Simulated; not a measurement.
# Vibrational modes of MgSe

MgSe in the hexagonal space group P6₃mc; a = 4.175 Å and c = 6.716 Å. The arrows show how the atoms move in two of the vibrations at the zone centre; half a period later all arrows turn round. Modes computed with LDA by linear response (a plane-wave cutoff of 1170 eV and 6 × 6 × 4 k-points), at the computed lattice constants.

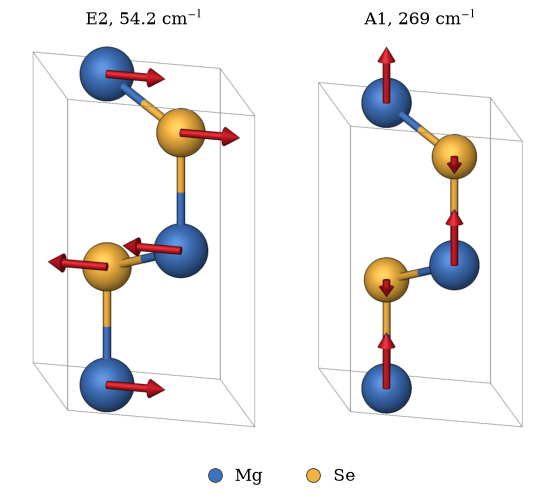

The E2 mode at 54.2 cm⁻¹ is twofold, so the motion can also point elsewhere; in it Se has 77 % of the kinetic energy. It is seen in Raman scattering. The A1 mode at 269 cm⁻¹: Mg has 76 % of the kinetic energy. It is active in infrared absorption and Raman scattering. The electric field that a polar vibration sets up near the zone centre splits off a longitudinal mode at a higher frequency, which isn't drawn here.

MgSe normally takes another structure (Fm3̄m).

Measured cost: 30 min on 4 threads of Arm Neoverse N1, shared host (DFPT phonons and Raman tensors, LDA, MgSe, 4 atoms, k-mesh 6×6×4, cutoff 1170.1 eV).
